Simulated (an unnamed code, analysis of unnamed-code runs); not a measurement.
# Migration in GaBO3 (R-3c): V_B hop (3.5 Å), charge −3

Aim: the barrier of one jump in GaBO3 (R-3c) at charge −3: V_B hop (3.5 Å). The model is a cell of 80 host atoms with 1 B taken out; B is the atom that moves.

Calculated with the unnamed code; plane-wave PAW DFT, PBEsol; nudged elastic band between two relaxed defect structures at fixed charge in a uniform background.

## 1. Set-up

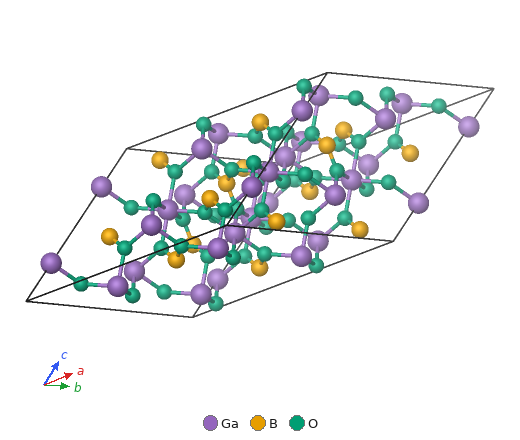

The cell as given, from a free direction (gallium purple, boron orange, oxygen teal). Some periodic images of atoms are drawn too.

The cell holds 79 atoms: 16 Ga, 15 B and 48 O. Its edges and angles: a = 10.832 Å, b = 10.832 Å, c = 10.832 Å, α = 50.1°, β = 50.1°, γ = 50.1°. It derives from GaBO3 (space group R-3c). Nearest the centre at fractional (0.500, 0.500, 0.250): O46 at 1.37 Å, O28 at 1.37 Å, B4 at 1.77 Å, O25 at 2.25 Å, O50 at 2.25 Å, Ga41 at 2.29 Å, Ga21 at 2.29 Å, O27 at 2.46 Å. The cell carries charge −3.

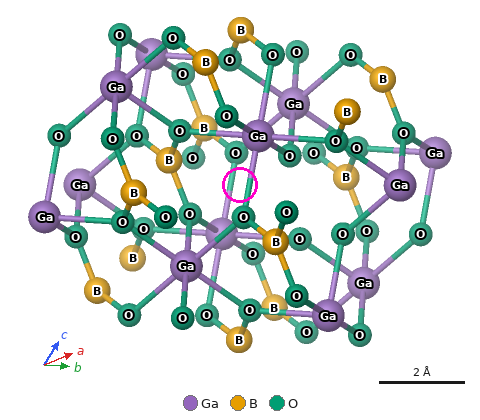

The atoms within 5 Å of the centre. A ring marks the middle of the ideal hop wherever no atom is near it.

The cell's shortest repeat is 9.2 Å.

## 2. Relaxation of the start point, charge −3

A barrier is counted from a minimum, so both ends are relaxed first. Small random displacements break the symmetry of the ideal sites, so that the defect can distort if it gains by it. The charge of −3 is set by the electron count, and a uniform background keeps the cell neutral.

qm3.start/input.yaml

```yaml
crystal:
  lattice:
    - [4.58490471, 2.64709597, 9.44984594]
    - [-4.58490471, 2.64709597, 9.44984594]
    - [0.0, -5.29419194, 9.44984594]
  atoms:
    - { symbol: Ga, position: [0.25, 0.25, 0.25] }
    - { symbol: Ga, position: [0.0, 0.0, 0.0] }
    - { symbol: B, position: [0.125, 0.125, 0.125] }
    - { symbol: B, position: [0.375, 0.375, 0.375] }
    - { symbol: O, position: [0.47446153, 0.27553847, 0.125] }
    - { symbol: O, position: [0.125, 0.47446153, 0.27553847] }
    - { symbol: O, position: [0.27553847, 0.125, 0.47446153] }
    - { symbol: O, position: [0.375, 0.02553847, 0.22446153] }
    - { symbol: O, position: [0.22446153, 0.375, 0.02553847] }
    - { symbol: O, position: [0.02553847, 0.22446153, 0.375] }
    - { symbol: Ga, position: [0.25, 0.25, 0.75] }
    - { symbol: Ga, position: [0.0, 0.0, 0.5] }
    - { symbol: B, position: [0.125, 0.125, 0.625] }
    - { symbol: B, position: [0.375, 0.375, 0.875] }
    - { symbol: O, position: [0.47446153, 0.27553847, 0.625] }
    - { symbol: O, position: [0.125, 0.47446153, 0.77553847] }
    - { symbol: O, position: [0.27553847, 0.125, 0.97446153] }
    - { symbol: O, position: [0.375, 0.02553847, 0.72446153] }
    - { symbol: O, position: [0.22446153, 0.375, 0.52553847] }
    - { symbol: O, position: [0.02553847, 0.22446153, 0.875] }
    - { symbol: Ga, position: [0.25, 0.75, 0.25] }
    - { symbol: Ga, position: [0.0, 0.5, 0.0] }
    - { symbol: B, position: [0.125, 0.625, 0.125] }
    - { symbol: B, position: [0.375, 0.875, 0.375] }
    - { symbol: O, position: [0.47446153, 0.77553847, 0.125] }
    - { symbol: O, position: [0.125, 0.97446153, 0.27553847] }
    - { symbol: O, position: [0.27553847, 0.625, 0.47446153] }
    - { symbol: O, position: [0.375, 0.52553847, 0.22446153] }
    - { symbol: O, position: [0.22446153, 0.875, 0.02553847] }
    - { symbol: O, position: [0.02553847, 0.72446153, 0.375] }
    - { symbol: Ga, position: [0.25, 0.75, 0.75] }
    - { symbol: Ga, position: [0.0, 0.5, 0.5] }
    - { symbol: B, position: [0.125, 0.625, 0.625] }
    - { symbol: B, position: [0.375, 0.875, 0.875] }
    - { symbol: O, position: [0.47446153, 0.77553847, 0.625] }
    - { symbol: O, position: [0.125, 0.97446153, 0.77553847] }
    - { symbol: O, position: [0.27553847, 0.625, 0.97446153] }
    - { symbol: O, position: [0.375, 0.52553847, 0.72446153] }
    - { symbol: O, position: [0.22446153, 0.875, 0.52553847] }
    - { symbol: O, position: [0.02553847, 0.72446153, 0.875] }
    - { symbol: Ga, position: [0.75, 0.25, 0.25] }
    - { symbol: Ga, position: [0.5, 0.0, 0.0] }
    - { symbol: B, position: [0.625, 0.125, 0.125] }
    - { symbol: B, position: [0.875, 0.375, 0.375] }
    - { symbol: O, position: [0.97446153, 0.27553847, 0.125] }
    - { symbol: O, position: [0.625, 0.47446153, 0.27553847] }
    - { symbol: O, position: [0.77553847, 0.125, 0.47446153] }
    - { symbol: O, position: [0.875, 0.02553847, 0.22446153] }
    - { symbol: O, position: [0.72446153, 0.375, 0.02553847] }
    - { symbol: O, position: [0.52553847, 0.22446153, 0.375] }
    - { symbol: Ga, position: [0.75, 0.25, 0.75] }
    - { symbol: Ga, position: [0.5, 0.0, 0.5] }
    - { symbol: B, position: [0.625, 0.125, 0.625] }
    - { symbol: B, position: [0.875, 0.375, 0.875] }
    - { symbol: O, position: [0.97446153, 0.27553847, 0.625] }
    - { symbol: O, position: [0.625, 0.47446153, 0.77553847] }
    - { symbol: O, position: [0.77553847, 0.125, 0.97446153] }
    - { symbol: O, position: [0.875, 0.02553847, 0.72446153] }
    - { symbol: O, position: [0.72446153, 0.375, 0.52553847] }
    - { symbol: O, position: [0.52553847, 0.22446153, 0.875] }
    - { symbol: Ga, position: [0.75, 0.75, 0.25] }
    - { symbol: Ga, position: [0.5, 0.5, 0.0] }
    - { symbol: B, position: [0.875, 0.875, 0.375] }
    - { symbol: O, position: [0.97446153, 0.77553847, 0.125] }
    - { symbol: O, position: [0.625, 0.97446153, 0.27553847] }
    - { symbol: O, position: [0.77553847, 0.625, 0.47446153] }
    - { symbol: O, position: [0.875, 0.52553847, 0.22446153] }
    - { symbol: O, position: [0.72446153, 0.875, 0.02553847] }
    - { symbol: O, position: [0.52553847, 0.72446153, 0.375] }
    - { symbol: Ga, position: [0.75, 0.75, 0.75] }
    - { symbol: Ga, position: [0.5, 0.5, 0.5] }
    - { symbol: B, position: [0.625, 0.625, 0.625] }
    - { symbol: B, position: [0.875, 0.875, 0.875] }
    - { symbol: O, position: [0.97446153, 0.77553847, 0.625] }
    - { symbol: O, position: [0.625, 0.97446153, 0.77553847] }
    - { symbol: O, position: [0.77553847, 0.625, 0.97446153] }
    - { symbol: O, position: [0.875, 0.52553847, 0.72446153] }
    - { symbol: O, position: [0.72446153, 0.875, 0.52553847] }
    - { symbol: O, position: [0.52553847, 0.72446153, 0.875] }
total_charge: -3
basis:
  ecutwfc: 420
  xc_grid: 2
hamiltonian:
  xc: pbesol
kpoints:
  mp_grid: { grid: [1, 1, 1], shift: [0.25, 0.25, 0.25] }
scf:
  occupations: { method: fixed }
  max_iter: 100
output:
  forces: true
relax:
  f_tol: 0.02
  max_steps: 70
  random_displacement: { amplitude: 0.03, seed: 5411 }
```

Run with:

```bash
$ dft run input.yaml --threads 32 --pin off --max-ram 84787MiB --backend cuda --events-out ev --progress --plain --runs-dir out --max-vram 78GiB
```

Log:

```text
[...]
Engine: dft, aarch64-unknown-linux-gnu
[...]
Pseudopotential: Ga, paw, valence charge 13, recommended cutoff 420 eV (normal), Ga.paw
Pseudopotential: B, paw, valence charge 3, recommended cutoff 420 eV (normal), B.paw
Pseudopotential: O, paw, valence charge 6, recommended cutoff 420 eV (normal), O.paw
Functional definition: PBEsol
[...]
Crystal: 79 atoms, lattice volume = 688.139 Å³
Basis set: ecut = 420 eV, 13447 PW (Γ), exchange–correlation on 150×150×150 points (8 copies of the dense FFT grid, shifted against one another)
Bands: 351, of which v1, the nominal top of the filled ones, is band 272 counted from 1 (271 counted from 0)
[...]
k-points: 1
[...]
SCF iter   2: F=—  HF=-89113.700375 eV  |F-HF|=—  |Δ(HF+E_count)|=    2.99e0  Δρ=1.78e-2  dr2=1.56e0  ethr=1.77e-3  ⟨swp⟩=2.0  Hψ=592  notcnv=0  defer=77
[...]
SCF 1 converged in 11 iterations: F = -89113.073133 eV  dr2 = 2.51e-7
[...]
relax step   1: F+E_penalty+E_count = -89113.07313256 eV  Δ(F+E_penalty+E_count) = +0.000e0 eV  max|allowed force component| = 3.402e0 eV/Å  Δτ_max = 0.0000 Å  (11 SCF iters, dr2 threshold 1.00e-5 eV, [...]
[...]
SCF iter   1: F=—  HF=-89116.510656 eV  |F-HF|=—  |Δ(HF+E_count)|=         —  Δρ=1.66e-2  dr2=8.74e-1  ethr=1.60e-4  ⟨swp⟩=1.0  Hψ=1107  notcnv=0  defer=77
[...]
SCF iter   2: F=—  HF=-89116.328677 eV  |F-HF|=—  |Δ(HF+E_count)|=   1.82e-1  Δρ=7.34e-3  dr2=1.57e-1  ethr=1.60e-4  ⟨swp⟩=3.0  Hψ=516  notcnv=0  defer=77
[...]
SCF 2 converged in 6 iterations: F = -89116.305740 eV  dr2 = 2.57e-5
[...]
SCF 6 converged in 6 iterations: F = -89117.515393 eV  dr2 = 6.37e-8
relax step   6: F+E_penalty+E_count = -89117.51539343 eV  Δ(F+E_penalty+E_count) = -1.441e-3 eV  max|allowed force component| = 1.661e-2 eV/Å  Δτ_max = 0.0076 Å  (6 SCF iters, accepted)
SCF converged after 6 iterations
[...]
```

It took 4.3 s on 1 × NVIDIA GB200 with 32 threads of Arm Neoverse V2, shared host; peak memory 1.2 GiB; 19 s of CPU time.

The steps of the relaxation:

```tsv
step	energy less that of the first step (eV)	largest force component (eV/Å)
1	0.0000	3.4021
3	-3.9963	1.3565
5	-4.4408	0.0456
6	-4.4423	0.0166
```

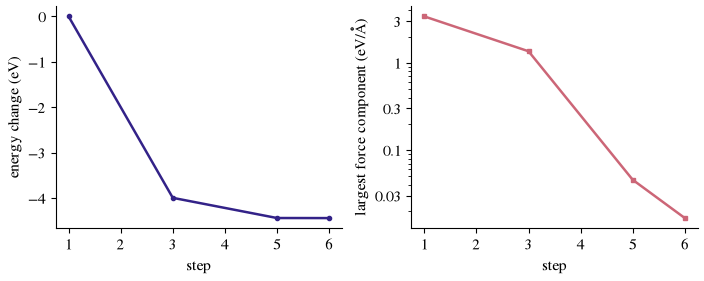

Energy and largest force along the relaxation.

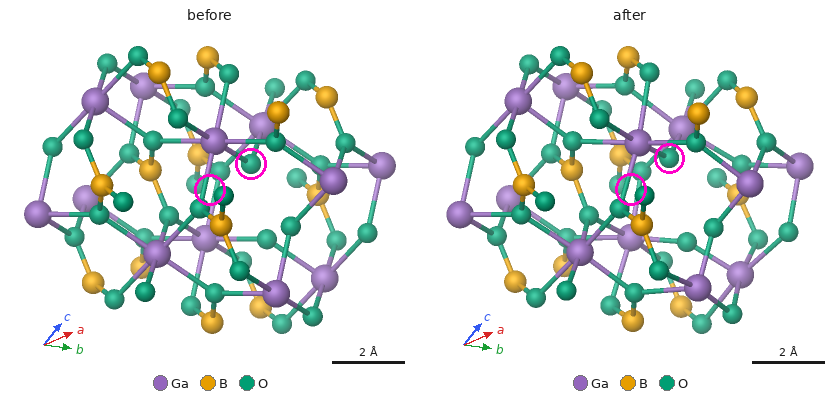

Before and after: the atoms that start within 5 Å of the centre. O46, which moves most, is ringed if it is among them. A ring with no atom in it marks the middle of the ideal hop.

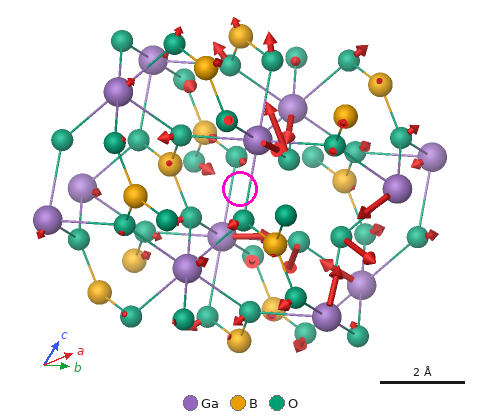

Displacements in the relaxation from the typed sites near the centre, exaggerated; the longest in the cell stands for 0.18 Å. A ring marks the middle of the ideal hop wherever no atom is near it.

The atoms that moved most (Å, from the sites as typed, ahead of the random displacement):

```tsv
atom	dx	dy	dz	length
O46	0.088	-0.152	0.000	0.176
O76	0.088	0.152	0.000	0.175
O25	-0.175	0.000	0.001	0.175
Ga71	0.040	0.100	-0.091	0.141
Ga21	0.066	0.085	0.091	0.141
Ga22	-0.106	-0.015	-0.091	0.141
Ga42	0.066	-0.085	-0.091	0.141
Ga70	0.040	-0.099	0.091	0.141
```

Neighbours of B4 at the end:

```tsv
atom	distance (Å)
O28	1.375
O50	1.378
O19	1.385
O46	2.807
O7	2.853
Ga41	2.856
O6	2.859
O27	2.859
O5	2.860
Ga62	2.876
O15	2.884
Ga32	2.895
Ga52	2.896
Ga11	2.912
```

Numbers from this step:

```yaml
free_energy: -89117.5154 eV
r_m_s_move_of_the_farther_half_of_the_atoms: 0.03286 Å
largest_move_from_the_ideal_geometry_of_this_structure_a_common_shift_of_the_far_atoms_taken_out: 0.1823 Å
```

The relaxation gained 4.442 eV and ended with a largest force component of 0.017 eV/Å.

## 3. Relaxation of the end point, charge −3

The end point is relaxed in the same cell and settings, so that the two energies compare. Atoms more than 3.2 Å from the middle of the hop start where the first relaxation left them, the nearer ones on or close to their ideal places, with small random displacements.

qm3.end/input.yaml

```yaml
crystal:
  lattice:
    - [4.58490471, 2.64709597, 9.44984594]
    - [-4.58490471, 2.64709597, 9.44984594]
    - [0.0, -5.29419194, 9.44984594]
  atoms:
    - { symbol: Ga, position: [0.2489891, 0.25117483, 0.24730209] }
    - { symbol: Ga, position: [-0.00138358, 0.00078483, 0.00338082] }
[... 1 atom line left out ...]
    - { symbol: B, position: [0.625, 0.625, 0.125] }
[... 16 atom lines left out ...]
    - { symbol: Ga, position: [0.25, 0.75, 0.25] }
[... 3 atom lines left out ...]
    - { symbol: O, position: [0.47446153, 0.77553847, 0.125] }
[... 1 atom line left out ...]
    - { symbol: O, position: [0.27553847, 0.625, 0.47446153] }
    - { symbol: O, position: [0.375, 0.52553847, 0.22446153] }
[... 12 atom lines left out ...]
    - { symbol: Ga, position: [0.75, 0.25, 0.25] }
[... 4 atom lines left out ...]
    - { symbol: O, position: [0.625, 0.47446153, 0.27553847] }
[... 2 atom lines left out ...]
    - { symbol: O, position: [0.72446153, 0.375, 0.02553847] }
    - { symbol: O, position: [0.52553847, 0.22446153, 0.375] }
[... 11 atom lines left out ...]
    - { symbol: Ga, position: [0.5, 0.5, 0.0] }
[... 8 atom lines left out ...]
    - { symbol: Ga, position: [0.5, 0.5, 0.5] }
[... 4 atom lines left out ...]
    - { symbol: O, position: [0.77553847, 0.625, 0.97446153] }
[... 2 atom lines left out ...]
    - { symbol: O, position: [0.52553847, 0.72446153, 0.875] }
total_charge: -3
basis:
  ecutwfc: 420
  xc_grid: 2
hamiltonian:
  xc: pbesol
kpoints:
  mp_grid: { grid: [1, 1, 1], shift: [0.25, 0.25, 0.25] }
scf:
  occupations: { method: fixed }
  max_iter: 100
output:
  forces: true
relax:
  f_tol: 0.02
  max_steps: 70
  random_displacement: { amplitude: 0.01, seed: 5411 }
```

Log:

```text
[...]
Crystal: 79 atoms, lattice volume = 688.139 Å³
Basis set: ecut = 420 eV, 13447 PW (Γ), exchange–correlation on 150×150×150 points (8 copies of the dense FFT grid, shifted against one another)
Bands: 351, of which v1, the nominal top of the filled ones, is band 272 counted from 1 (271 counted from 0)
[...]
k-points: 1
[...]
SCF iter   2: F=—  HF=-89113.398329 eV  |F-HF|=—  |Δ(HF+E_count)|=    2.94e0  Δρ=1.80e-2  dr2=1.56e0  ethr=1.77e-3  ⟨swp⟩=2.0  Hψ=592  notcnv=0  defer=77
[...]
SCF 1 converged in 10 iterations: F = -89112.779227 eV  dr2 = 8.48e-6
[...]
relax step   1: F+E_penalty+E_count = -89112.77922670 eV  Δ(F+E_penalty+E_count) = +0.000e0 eV  max|allowed force component| = 3.481e0 eV/Å  Δτ_max = 0.0000 Å  (10 SCF iters, dr2 threshold 1.00e-5 eV, [...]
[...]
SCF 2 converged in 7 iterations: F = -89116.198865 eV  dr2 = 9.27e-6
[...]
SCF 6 converged in 6 iterations: F = -89117.515469 eV  dr2 = 1.04e-8
relax step   6: F+E_penalty+E_count = -89117.51546948 eV  Δ(F+E_penalty+E_count) = -2.219e-4 eV  max|allowed force component| = 2.318e-3 eV/Å  Δτ_max = 0.0023 Å  (6 SCF iters, accepted)
SCF converged after 6 iterations
[...]
```

Elapsed: 3.8 s, on 1 × NVIDIA GB200 with 32 threads; peak memory 1.4 GiB; 18 s of CPU time.

The steps of the relaxation:

```tsv
step	energy less that of the first step (eV)	largest force component (eV/Å)
1	0.0000	3.4814
3	-4.4586	0.7934
5	-4.7360	0.0201
6	-4.7362	0.0023
```

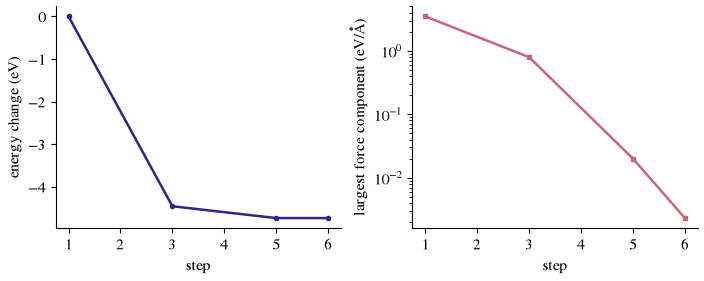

Energy and largest force along the relaxation.

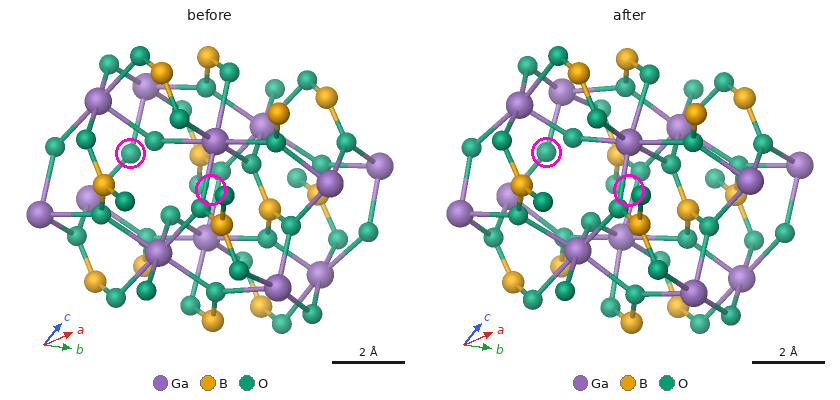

Before and after: the atoms that start within 5 Å of the centre. O19, which moves most, is ringed if it is among them. A ring with no atom in it marks the middle of the ideal hop.

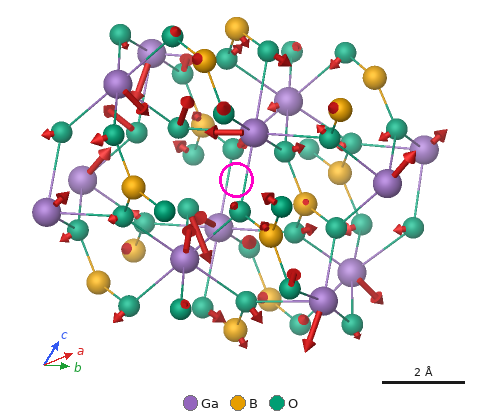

Displacements in the relaxation from the typed sites near the centre, exaggerated; the longest in the cell stands for 0.18 Å. A ring marks the middle of the ideal hop wherever no atom is near it.

The atoms that moved most (Å, from the sites as typed, ahead of the random displacement):

```tsv
atom	dx	dy	dz	length
O19	-0.089	-0.157	0.002	0.180
O50	0.176	-0.004	0.002	0.176
O28	-0.088	0.149	0.002	0.174
Ga70	-0.041	0.098	-0.112	0.154
Ga11	-0.041	0.097	-0.111	0.153
Ga62	-0.041	-0.102	0.092	0.144
Ga41	-0.066	-0.088	-0.089	0.141
Ga21	0.105	-0.018	-0.089	0.139
```

Neighbours of B4 at the end:

```tsv
atom	distance (Å)
O46	1.375
O25	1.378
O76	1.385
O28	2.806
O68	2.852
Ga21	2.856
O67	2.859
O49	2.860
O69	2.860
Ga71	2.876
O79	2.885
Ga22	2.895
Ga42	2.896
Ga70	2.912
```

This step gave:

```yaml
free_energy: -89117.5155 eV
r_m_s_move_of_the_farther_half_of_the_atoms: 0.03288 Å
largest_move_from_the_ideal_geometry_of_this_structure_a_common_shift_of_the_far_atoms_taken_out: 0.1833 Å
```

The relaxation gained 4.736 eV and ended with a largest force component of 0.0023 eV/Å. The end lies within 1 meV of the start.

(Part 1 of 3 ends here.)

[Logs are printed without paths, hosts, clocks, repeated set-up lines and the standing remarks that a program may print on its own settings, such as how far it seeks lower states.]

[Hosts, paths, dates, database ids (printed as entryN), source tags and the programs' standing remarks are cut or masked in the printed files.]
